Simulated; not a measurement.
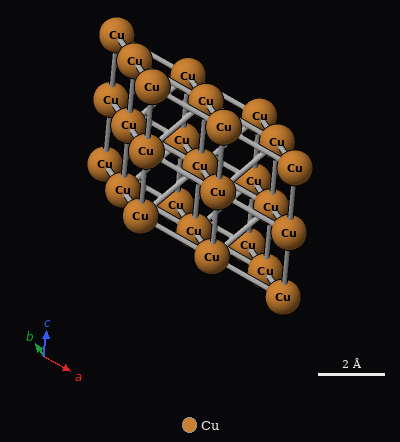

*The structure (ball-and-stick view of the cell of the calculation, seen slightly off an axis).*

Near neighbours in the crystal (not all of them lie inside the picture): Cu has 8 Cu at 2.50 Å.

Run report: Cu, single-point calculation

- system: Cu (8 atoms in the cell)
- method: DFT, LDA, plane waves, PAW, Ueff = 4 eV on Cu d, no spin polarisation

The structure derives from a Materials Project entry.

### The input
```yaml
crystal:
  lattice:
    - [2.8847282671, 2.8847282671, -2.8847282671]
    - [2.8847282671, -2.8847282671, 2.8847282671]
    - [-2.8847282671, -2.8847282671, -2.8847282671]
  atoms:
    - { symbol: Cu, position: [0.0, 0.0, 0.5] }
    - { symbol: Cu, position: [0.5, 0.0, 0.5] }
    - { symbol: Cu, position: [0.0, 0.5, 0.5] }
    - { symbol: Cu, position: [0.5, 0.5, 0.5] }
    - { symbol: Cu, position: [0.0, 0.0, 0.0] }
    - { symbol: Cu, position: [0.5, 0.0, 0.0] }
    - { symbol: Cu, position: [0.0, 0.5, 0.0] }
    - { symbol: Cu, position: [0.5, 0.5, 0.0] }
kpoints:
  mp_grid: { grid: [4, 4, 4] }
hamiltonian:
  xc: lda
  hubbard: { sites: [{ species: Cu, l: d, u_eff: 4.0 }], double_counting: amf }
scf:
  occupations: { method: gaussian, width: 0.1 }
output:
  forces: true
  eigenvalues: true
  stress: true
```

Launch command:
```bash
dft run input.yaml --threads 1 --pin off --max-ram 2560MiB --backend cpu --events-out ev --progress --plain --runs-dir out
```

### What the program printed
```
Cu: projections on atomic orbitals take those of the free atom [Ne] 3s2 3p6 3d10 4s1, of charge +0.00 (hamiltonian.pseudopotentials.projection_atoms); the dataset's partial waves leave at most 2.0e-6 of an orbital's norm unspanned inside its sphere
Engine: dft, x86_64-unknown-linux-gnu
Pseudopotentials: kind: paw
Pseudopotential: Cu, paw, valence charge 19, recommended cutoff 420 eV (normal), Cu.paw
Functional definition: SPW92
  exchange = slater_x
  correlation = pw_c
Crystal: 8 atoms, lattice volume = 96.023 Å³
Basis set: ecut = 420 eV, 1865 PW (Γ)
Bands: 92, of which v1, the nominal top of the filled ones, is band 76 counted from 1 (75 counted from 0)
Symmetry: 384 space group operations
Space group: Im-3m (ITA 229), of the structure as read, at distance tolerance 4.6e-5 Å
k-points: 8 of 64
Non-local potential: Cu, projectors of the file, l = 0: 3, l = 1: 2, l = 2: 3, l = 3: 1
PAW form: soft (Blöchl's): semilocal exchange-correlation on the pseudo side does not see the compensation charge
PAW frozen core: Cu, regenerated for the run's functional, and the local potential with it (the file was generated under x = pbe(κ = 0.804, μ = 0.2195149727645171), c = pbe(β = 0.06672455060314922))
PAW one-centre angular grid: Cu, 590 points (default); XC on 64 Gauss nodes
Initial density: superposition of atomic densities (chi_scale 0.1, normalization cell)
Initial wavefunctions: pseudopotential atomic-orbital guess
Functional: x = slater, c = lda
SCF iter   1: F=—  HF=-52453.826948 eV  |F-HF|=—  |Δ(HF+E_count)|=         —  Δρ=2.87e-1  dr2=4.80e1  ethr=3.10e-3  ⟨swp⟩=4.5  Hψ=2184  notcnv=0  defer=21
preconditioner: auto → Kerker (q_TF=auto, 2.945 Å⁻¹)  [metal: Δε(μ)=0.059 eV  Ē_g=9.123 eV  σ=0.100 eV  W_gap=0.31  n_scr=42 (ndim 8)  ℏωp=35.5 eV  f_vac=0.000  D(μ)=12.66/eV (n_scr^D=200)]
SCF iter   2: F=—  HF=-52449.505741 eV  |F-HF|=—  |Δ(HF+E_count)|=    4.32e0  Δρ=1.15e-1  dr2=4.35e0  ethr=3.10e-3  ⟨swp⟩=3.0  Hψ=1871  notcnv=0  defer=53
SCF iter   3: F=—  HF=-52445.461912 eV  |F-HF|=—  |Δ(HF+E_count)|=    4.04e0  Δρ=6.08e-2  dr2=2.83e0  ethr=2.86e-3  ⟨swp⟩=2.5  Hψ=1547  notcnv=0  defer=57
SCF iter   4: F=—  HF=-52444.681697 eV  |F-HF|=—  |Δ(HF+E_count)|=   7.80e-1  Δρ=1.21e-2  dr2=1.03e-1  ethr=1.86e-3  ⟨swp⟩=2.0  Hψ=979  notcnv=0  defer=54
SCF iter   5: F=—  HF=-52444.746208 eV  |F-HF|=—  |Δ(HF+E_count)|=   6.45e-2  Δρ=3.23e-3  dr2=4.39e-3  ethr=6.75e-5  ⟨swp⟩=2.0  Hψ=1105  notcnv=0  defer=54
SCF iter   6: F=—  HF=-52444.750037 eV  |F-HF|=—  |Δ(HF+E_count)|=   3.83e-3  Δρ=7.29e-4  dr2=3.60e-4  ethr=2.89e-6  ⟨swp⟩=2.0  Hψ=1335  notcnv=0  defer=54
SCF iter   7: F=—  HF=-52444.750026 eV  |F-HF|=—  |Δ(HF+E_count)|=   1.10e-5  Δρ=1.49e-4  dr2=1.59e-5  ethr=2.37e-7  ⟨swp⟩=1.0  Hψ=682  notcnv=0  defer=54
SCF iter   8: F=—  HF=-52444.750037 eV  |F-HF|=—  |Δ(HF+E_count)|=   1.07e-5  Δρ=1.53e-5  dr2=7.12e-8  ethr=6.58e-11  ⟨swp⟩=8.4  Hψ=3628  notcnv=0
SCF iter   9: F=-52444.750037 eV  HF=-52444.750037 eV  |F-HF|=2.63e-9  |Δ(HF+E_count)|=   4.37e-9  Δρ=3.69e-6  dr2=8.10e-9  ethr=4.69e-11  ⟨swp⟩=2.1  Hψ=1932  notcnv=0
SCF 1 converged in 9 iterations: F = -52444.750037 eV  dr2 = 8.10e-9
  greatest PAW one-centre occupation: 1.000 electrons in one spin orbital (limit 2), on the Cu atom at site 7 (counted from 0), in its partial waves of l = 0
SCF converged after 9 iterations
Free energy (F): -52444.750037 eV
Harris-Foulkes:  -52444.750037 eV  (|F-HF|=2.63e-9)
Internal energy: -52444.697225 eV  (E = F + TS)
E sigma→0 (E₀):  -52444.723631 eV
Entropy (-TS):   -0.052811 eV (-6.601 meV/atom)
Fermi energy:    16.056492 eV
--- Per-component energies (eV) ---
  E_band       = -2959.516316
  E_kinetic    = 2401.637849
  E_local      = -32654.011012  (includes V_loc(G=0)·N_el)
  E_nonlocal   = 3154.213806
  E_hartree    = 14339.897342
  E_xc         = -711.427376
  E_vxc        = -922.646736  (∫ρ·V_xc dr)
  E_hubbard    = -0.002658  (on-site DFT+U / exact-exchange correction)
  E_vhub       = -0.005316  (the Hubbard potential's part of the band-sum identity)
  E_paw        = -12747.051614  (= ΣΔE_a)
  E_vpaw       = -3618.481859  (= ΣTr[D̂ρ^β])
  E_aug_tail   = 0.001878  (compensation charges beyond the density's cutoff)
  E_ewald      = -26231.552722
  E_core_change = 3.597281  (= ΣΔE_core)
  E_smearing   = -0.052811  (= −TS)
  E_closure    = 0.000000  (closes the sum)
  Σ components = -52444.750037   (vs F -52444.750037, Δ=0.00e0)
DFT+U double counting: amf (around mean field; hamiltonian.hubbard.double_counting)
--- Forces (eV/Å), atoms counted from 1 ---
  atom   1  Cu     0.00000000    -0.00000000    -0.00000000
  atom   2  Cu     0.00000000     0.00000000     0.00000000
  atom   3  Cu     0.00000000     0.00000000     0.00000000
  atom   4  Cu     0.00000000     0.00000000     0.00000000
  atom   5  Cu     0.00000000     0.00000000    -0.00000000
  atom   6  Cu     0.00000000     0.00000000    -0.00000000
  atom   7  Cu     0.00000000     0.00000000    -0.00000000
  atom   8  Cu     0.00000000     0.00000000     0.00000000
  max |Σ_I F_I| component: 3.99e-28 eV/Å
--- Stress (GPa, compression-positive) ---
      -13.745443       0.000000      -0.000000
       -0.000000     -13.745443       0.000000
       -0.000000      -0.000000     -13.745443
  P = ⅓ Tr σ = -13.7454 GPa (-137.454 kbar)
--- Band table (eV; the first three rows and the last of 8) ---
  k-point 0: bands = ["-95.7405", "-95.7258", "-95.7258", "-95.7258", "-95.7258", "-95.7258", "-95.7258", "-95.7143", "-53.6024", "-53.6024", "-53.6024", "-53.6024", "-53.6024", "-53.6024", "-53.5771", "-53.5771", "-53.5771", "-53.5342", "-53.5342", "-53.5342", "-53.5342", "-53.5342", "-53.5342", "-53.4953", "-53.4953", "-53.4953", "-53.4941", "-53.4941", "-53.4941", "-53.4941", "-53.4941", "-53.4941", "6.6943", "10.9987", "10.9987", "10.9987", "10.9987", "10.9987", "10.9987", "11.4002", "11.4002", "12.2127", "12.2127", "12.2127", "12.2127", "12.2127", "12.2127", "12.9123", "12.9123", "12.9123", "13.8583", "13.8583", "13.8583", "13.8583", "13.8583", "13.8583", "13.8964", "13.8964", "14.0019", "14.0019", "14.0019", "14.0019", "14.0019", "14.0019", "14.4800", "14.4800", "14.4800", "14.6489", "14.6489", "14.6489", "14.6489", "14.6489", "14.6489", "15.4127", "15.4127", "15.4127", "15.4127", "15.4127", "15.4127", "20.1881", "20.1881", "20.1881", "20.1881", "20.1881", "20.1881", "23.9932", "23.9932", "23.9932", "29.5825", "29.5825", "31.3049", "33.0700"]
  k-point 1: bands = ["-95.7383", "-95.7280", "-95.7258", "-95.7258", "-95.7258", "-95.7258", "-95.7241", "-95.7160", "-53.5987", "-53.5941", "-53.5941", "-53.5941", "-53.5941", "-53.5868", "-53.5808", "-53.5708", "-53.5650", "-53.5405", "-53.5366", "-53.5366", "-53.5366", "-53.5366", "-53.5285", "-53.5111", "-53.5063", "-53.5010", "-53.5002", "-53.5002", "-53.5002", "-53.5002", "-53.4951", "-53.4943", "7.2846", "10.6262", "11.1926", "11.1926", "11.1926", "11.1926", "11.3054", "11.5697", "11.5769", "12.2695", "12.2695", "12.2695", "12.2695", "12.3118", "12.4750", "12.8063", "12.9008", "13.0710", "13.1363", "13.3482", "13.3482", "13.3482", "13.3482", "13.5533", "13.6786", "13.8066", "13.8367", "13.8367", "13.8367", "13.8367", "13.8735", "13.9054", "13.9797", "14.0475", "14.1613", "14.1783", "14.1783", "14.1783", "14.1783", "14.3581", "14.5046", "14.6240", "16.0411", "16.0411", "16.0411", "16.0411", "16.8510", "20.3624", "21.4991", "21.4991", "21.4991", "21.4991", "22.0868", "22.5854", "23.5221", "24.9288", "29.4169", "29.4169", "29.4169", "29.4169"]
  k-point 2: bands = ["-95.7331", "-95.7331", "-95.7258", "-95.7258", "-95.7258", "-95.7258", "-95.7200", "-95.7200", "-53.5898", "-53.5898", "-53.5833", "-53.5833", "-53.5833", "-53.5833", "-53.5557", "-53.5557", "-53.5491", "-53.5491", "-53.5412", "-53.5412", "-53.5412", "-53.5412", "-53.5357", "-53.5357", "-53.5148", "-53.5148", "-53.5063", "-53.5063", "-53.5063", "-53.5063", "-53.4947", "-53.4947", "8.9140", "8.9140", "11.5259", "11.5259", "11.5259", "11.5259", "11.7435", "11.7435", "12.1261", "12.1261", "12.2938", "12.2938", "12.2938", "12.2938", "12.5556", "12.5556", "12.6358", "12.6358", "12.6358", "12.6358", "12.8499", "12.8499", "13.1828", "13.1828", "13.5988", "13.5988", "13.7145", "13.7145", "13.7469", "13.7469", "13.7961", "13.7961", "13.7961", "13.7961", "13.9360", "13.9360", "14.0787", "14.0787", "14.0787", "14.0787", "14.5641", "14.5641", "16.2739", "16.2739", "16.2739", "16.2739", "19.2772", "19.2772", "21.0524", "21.0524", "24.7494", "24.7494", "24.7494", "24.7494", "24.9936", "24.9936", "24.9936", "24.9936", "27.3122", "27.3122"]
  k-point 7: bands = ["-95.7266", "-95.7266", "-95.7266", "-95.7266", "-95.7266", "-95.7266", "-95.7251", "-95.7251", "-53.5495", "-53.5495", "-53.5495", "-53.5495", "-53.5495", "-53.5495", "-53.5473", "-53.5473", "-53.5473", "-53.5473", "-53.5473", "-53.5473", "-53.5352", "-53.5352", "-53.5352", "-53.5352", "-53.5352", "-53.5352", "-53.5352", "-53.5352", "-53.5352", "-53.5352", "-53.5352", "-53.5352", "10.6665", "10.6665", "10.6665", "10.6665", "10.6665", "10.6665", "12.2667", "12.2667", "12.2667", "12.2667", "12.2667", "12.2667", "12.6879", "12.6879", "12.6879", "12.6879", "12.6879", "12.6879", "13.2156", "13.2156", "13.2156", "13.2156", "13.2156", "13.2156", "13.2156", "13.2156", "13.2156", "13.2156", "13.2156", "13.2156", "13.6954", "13.6954", "13.6954", "13.6954", "13.6954", "13.6954", "14.0232", "14.0232", "14.0232", "14.0232", "14.6591", "14.6591", "14.6591", "14.6591", "14.6591", "14.6591", "22.4240", "22.4240", "22.4240", "22.4240", "22.4240", "22.4240", "23.2393", "23.2393", "30.2718", "30.2718", "30.2718", "30.2718", "30.2718", "30.2718"]
Occupation matrices written to [file]
```

### Results in brief

| quantity | value |
| --- | --- |
| outcome | converged |
| space group (tolerance 0.01 Å) | Im-3m (229) |
| electrons treated | 152 |
| free energy | −52444.7500 eV |
| Fermi energy | 16.056 eV |
| gap on the k-point mesh | none (metallic) |
| pressure | −13.75 GPa |
| largest force (length of the vector) | under 0.001 eV/Å |
| hardware | 1 thread of Intel Xeon (Granite Rapids), 128 GiB of memory available, shared host |
| wall time | 3.5 s |
| peak memory | 0.4 GiB |

### Remarks

Settings chosen away from the usual ones: hamiltonian.hubbard set to {"sites": [{"species": "Cu", "l": "d", "u_eff": 4.0}], "double_counting": "amf"}; kpoints.mp_grid.grid set to [4, 4, 4] (from [8, 8, 8]); hamiltonian.xc set to lda (from pbe); basis.ecutwfc removed. These settings are looser than, or depart from, a standard set-up, so the numbers are not reference values for this system.
